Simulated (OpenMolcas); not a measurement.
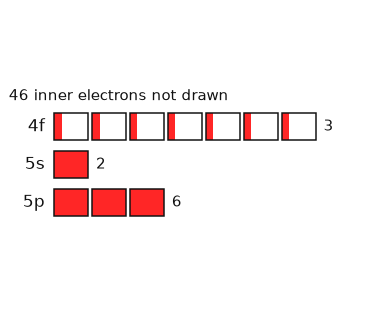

**Figure 1.** The outer shells of the leading configuration of the lowest level: a box for each of the 2l + 1 orbitals, shaded by the share of the shell that is filled, with the electron count at the right.

## Run report: Nd³⁺, multiconfigurational calculation (part 1 of 2)

- system: Nd³⁺, among 8 point charges of −1.5 e at 2.3 Å, cube (Oh), whose field is part of the energies.
- method: state-averaged CASSCF, active space 3 electrons in the shell 4f, basis ANO-RCC-VDZP, DKH2 scalar Hamiltonian, spin-orbit coupling by RASSI with atomic mean-field integrals (OpenMolcas)

Input:
```
&GATEWAY
Coord
1

Nd 0.0 0.0 0.0
Basis=ANO-RCC-VDZP
Group=XYZ
NoMove
AngMom=0.0 0.0 0.0
AMFI
XField
4 Angstrom 0
1.327906 1.327906 1.327906 -1.500000
1.327906 1.327906 -1.327906 -1.500000
1.327906 -1.327906 1.327906 -1.500000
1.327906 -1.327906 -1.327906 -1.500000
&SEWARD
&RASSCF
FileOrb=start.orb
Symmetry=2
Spin=4
nActEl=3 0 0
Inactive=15 12
Ras2=0 7
CIRoot=35 35 1
SDav=35
CIMx=300
Iter=120 100
PrWF=0.3
OrbListing=Nothing
MaxOrb=0
>>> COPY $Project.JobIph JOB001
&RASSCF
FileOrb=start.orb
Symmetry=2
Spin=2
nActEl=3 0 0
Inactive=15 12
Ras2=0 7
CIRoot=112 112 1
SDav=112
CIMx=300
Iter=120 100
PrWF=0.3
OrbListing=Nothing
MaxOrb=0
CIOnly
>>> COPY $Project.JobIph JOB002
&RASSI
NrOfJobIphs=2 35 89
1 2 3 4 5 6 7 8 9 10 11 12 13 14 15 16 17 18 19 20 21 22 23 24 25 26 27
28 29 30 31 32 33 34 35
1 2 3 4 5 6 7 8 9 10 11 12 13 14 15 16 17 18 19 20 21 22 23 24 25 26 27
28 29 30 31 32 33 34 35 36 37 38 39 40 41 42 43 44 45 46 47 48 49 50 51
52 53 54 55 56 57 58 59 60 61 62 63 64 65 66 67 68 69 70 71 72 73 74 75
76 77 78 79 80 81 82 83 84 85 86 87 88 89
IphNames
JOB001
JOB002
EJob
SpinOrbit
DIPRint=1.0
SOCoupling=1000.0
Subsets=2
Property=9
'ANGMOM' 1 'ANGMOM' 2 'ANGMOM' 3 'MLTPL  1' 1 'MLTPL  1' 2 'MLTPL  1' 3
'AMFI' 1 'AMFI' 2 'AMFI' 3
SOProperty=3
'ANGMOM' 1 'ANGMOM' 2 'ANGMOM' 3
```

The file start.orb holds starting orbitals from an earlier step. A driver script formed the levels outside the program, from RASSI's spin-orbit matrix and the active-space energies, averaged over the components of each term or state.

Hardware: 1 thread of Intel Xeon (Sapphire Rapids), 192 GiB of memory available, shared host.

Launched with:
```bash
OMP_NUM_THREADS=1 MOLCAS_MEM=2252 MOLCAS_PROJECT=a pymolcas a.inp > a.log  # once for each step of the input, in one work folder
```

The program's output (extracts):
```
--- SEWARD ---
Basis set label: ND.ANO-RCC...7S6P4D2F1G.

      Electronic valence basis set:
      ------------------
      Associated Effective Charge  60.000000 au
      Associated Actual Charge     60.000000 au
      Nuclear Model: Point charge

      Shell  nPrim  nBasis  Cartesian Spherical Contaminant
         s      25       7        X
         p      22       6        X
         d      15       4                 X
         f      11       2                 X
         g       4       1                 X
                  Relativistic Douglas-Kroll-Hess integrals:
                    - DKH order of Hamiltonian: 2
                    - DKH order of Properties : 0
                  Atomic mean-field integrals
--- RASSCF ---
Wave function specifications:
      -----------------------------

      Number of closed shell electrons          54
      Number of electrons in active shells       3
      Max number of holes in RAS1 space          0
      Max nr of electrons in RAS3 space          0
      Number of inactive orbitals               27
      Number of active orbitals                  7
      Number of secondary orbitals              34
      Spin quantum number                      1.5
      State symmetry                             2
Orbital specifications:
      -----------------------

      Symmetry species                           1   2
                                                ag  au
      Frozen orbitals                            0   0
      Inactive orbitals                         15  12
      Active orbitals                            0   7
      RAS1 orbitals                              0   0
      RAS2 orbitals                              0   7
      RAS3 orbitals                              0   0
      Secondary orbitals                        21  13
      Deleted orbitals                           0   0
      Number of basis functions                 36  32
      Number of CSFs                            35
      Number of root(s) required                35
      Iter CI   SX   CI       RASSCF       Energy    max ROT     max BLB   max BLB  Level Ln srch  Step   QN
          iter iter root      energy       change     param      element    value   shift minimum  type update
 Nr of preliminary CI iterations:   1
      Total energies have been shifted. Add                -9000.00 au
        1   1   10    0  -622.86536533    0.00E+00  -8.05E-02   10  23 2 -2.07E-01*  0.43   0.00    SX    NO
        2   1    9    0  -622.94981882   -8.45E-02* -2.62E-02   14  27 1  6.13E-02*  0.68   0.00    SX    NO
        3   1    9    0  -622.95612850   -6.31E-03* -3.78E-03   10  23 2 -1.68E-02*  0.63   0.00    SX    NO
        4   1    8    0  -622.95662443   -4.96E-04* -1.94E-03   10  23 2 -3.23E-03*  0.64   0.00    SX    NO
        5   1    8    0  -622.95668156   -5.71E-05* -6.35E-04   10  23 2 -1.89E-03*  0.64   1.33    QN   YES
        6   1    7    0  -622.95669167   -1.01E-05* -1.44E-04   12  16 2 -3.68E-04*  0.64   1.05    QN   YES
        7   1    7    0  -622.95669192   -2.46E-07* -1.27E-04   12  16 2 -1.84E-04*  0.64   1.88    LS   YES
        8   1    7    0  -622.95669199   -6.94E-08*  3.12E-05   10  23 2  1.10E-04*  0.64   1.00    QN   YES
        9   1    4    0  -622.95669201   -2.37E-08*  5.73E-06   10  23 2  1.71E-05   0.64   1.19    QN   YES
       10   1    3    0  -622.95669201   -7.89E-10  -7.47E-07   12  29 2 -4.08E-06   0.64   1.06    QN   YES
      Convergence after 10 iterations
       11   1    3    0  -622.95669201   -1.46E-11  -7.47E-07   12  29 2 -1.22E-06   0.64   1.06    QN   YES
      Natural orbitals and occupation numbers for root  1
      sym 2:   0.433295   0.195432   0.501561   0.501561   0.501561   0.433295   0.433295
      Natural orbitals and occupation numbers for root  2
      sym 2:   0.234714   0.661552   0.510500   0.544787   0.206802   0.358641   0.483005
      Natural orbitals and occupation numbers for root  3
      sym 2:   0.808358   0.049477   0.182455   0.425202   0.647057   0.550725   0.336727
::    RASSCF root number  1 Total energy:  -9623.02404170
::    RASSCF root number  2 Total energy:  -9623.02383620
::    RASSCF root number  3 Total energy:  -9623.02383620
::    RASSCF root number  4 Total energy:  -9623.02383620
::    RASSCF root number  5 Total energy:  -9623.02371986
::    RASSCF root number  6 Total energy:  -9623.02371589
::    RASSCF root number  7 Total energy:  -9623.02371589
::    RASSCF root number  8 Total energy:  -9623.02371589
::    RASSCF root number  9 Total energy:  -9623.02233371
::    RASSCF root number 10 Total energy:  -9623.02233371
::    RASSCF root number 11 Total energy:  -9623.02231654
::    RASSCF root number 12 Total energy:  -9623.02231654
::    RASSCF root number 13 Total energy:  -9623.02231654
::    RASSCF root number 14 Total energy:  -9622.95797127
::    RASSCF root number 15 Total energy:  -9622.95674902
::    RASSCF root number 16 Total energy:  -9622.95670916
::    RASSCF root number 17 Total energy:  -9622.95670916
::    RASSCF root number 18 Total energy:  -9622.95670916
::    RASSCF root number 19 Total energy:  -9622.95631801
::    RASSCF root number 20 Total energy:  -9622.95631801
::    RASSCF root number 21 Total energy:  -9622.95631801
::    RASSCF root number 22 Total energy:  -9622.91982237
::    RASSCF root number 23 Total energy:  -9622.91953743
::    RASSCF root number 24 Total energy:  -9622.91953743
::    RASSCF root number 25 Total energy:  -9622.91953743
::    RASSCF root number 26 Total energy:  -9622.91937973
::    RASSCF root number 27 Total energy:  -9622.91937973
::    RASSCF root number 28 Total energy:  -9622.91684025
::    RASSCF root number 29 Total energy:  -9622.91684025
::    RASSCF root number 30 Total energy:  -9622.91684025
--- RASSCF ---
Wave function specifications:
      -----------------------------

      Number of closed shell electrons          54
      Number of electrons in active shells       3
      Max number of holes in RAS1 space          0
      Max nr of electrons in RAS3 space          0
      Number of inactive orbitals               27
      Number of active orbitals                  7
      Number of secondary orbitals              34
      Spin quantum number                      0.5
      State symmetry                             2
Orbital specifications:
      -----------------------

      Symmetry species                           1   2
                                                ag  au
      Frozen orbitals                            0   0
      Inactive orbitals                         15  12
      Active orbitals                            0   7
      RAS1 orbitals                              0   0
      RAS2 orbitals                              0   7
      RAS3 orbitals                              0   0
      Secondary orbitals                        21  13
      Deleted orbitals                           0   0
      Number of basis functions                 36  32
      Number of CSFs                           112
      Number of root(s) required               112
      Iter CI   SX   CI       RASSCF       Energy    max ROT     max BLB   max BLB  Level Ln srch  Step   QN
          iter iter root      energy       change     param      element    value   shift minimum  type update
 Nr of preliminary CI iterations:   1
        1   1    0    0 -9622.85608517    0.00E+00   0.00E+00   16  29 2 -7.95E-03*  0.00   0.00    SX    NO
      Natural orbitals and occupation numbers for root  1
      sym 2:   0.411674   0.368556   0.453669   0.461382   0.454948   0.413370   0.436401
      Natural orbitals and occupation numbers for root  2
      sym 2:   0.423073   0.368595   0.425006   0.438853   0.469597   0.460733   0.414143
      Natural orbitals and occupation numbers for root  3
      sym 2:   0.461468   0.368568   0.469741   0.424406   0.436880   0.415132   0.423805
::    RASSCF root number  1 Total energy:  -9622.95827853
::    RASSCF root number  2 Total energy:  -9622.95827853
::    RASSCF root number  3 Total energy:  -9622.95827853
::    RASSCF root number  4 Total energy:  -9622.95812596
::    RASSCF root number  5 Total energy:  -9622.95812596
::    RASSCF root number  6 Total energy:  -9622.95755219
::    RASSCF root number  7 Total energy:  -9622.95755219
::    RASSCF root number  8 Total energy:  -9622.95755219
::    RASSCF root number  9 Total energy:  -9622.95726162
::    RASSCF root number 10 Total energy:  -9622.95726162
::    RASSCF root number 11 Total energy:  -9622.95726162
::    RASSCF root number 12 Total energy:  -9622.93656229
::    RASSCF root number 13 Total energy:  -9622.93656229
::    RASSCF root number 14 Total energy:  -9622.93656229
::    RASSCF root number 15 Total energy:  -9622.93628171
::    RASSCF root number 16 Total energy:  -9622.93628171
::    RASSCF root number 17 Total energy:  -9622.93609538
::    RASSCF root number 18 Total energy:  -9622.93609538
::    RASSCF root number 19 Total energy:  -9622.93609538
::    RASSCF root number 20 Total energy:  -9622.93589554
::    RASSCF root number 21 Total energy:  -9622.92515866
::    RASSCF root number 22 Total energy:  -9622.92515866
::    RASSCF root number 23 Total energy:  -9622.92515866
::    RASSCF root number 24 Total energy:  -9622.92479569
::    RASSCF root number 25 Total energy:  -9622.92479569
::    RASSCF root number 26 Total energy:  -9622.92471824
::    RASSCF root number 27 Total energy:  -9622.92471824
::    RASSCF root number 28 Total energy:  -9622.92471824
::    RASSCF root number 29 Total energy:  -9622.92462064
::    RASSCF root number 30 Total energy:  -9622.92355304
```

(Continued in part 2.) Outcome of the run: converged.

The OpenMolcas run behind this took 57 s of wall time on one thread of Intel Xeon Platinum 8488C (Sapphire Rapids). The machine was shared, so the time is rough.
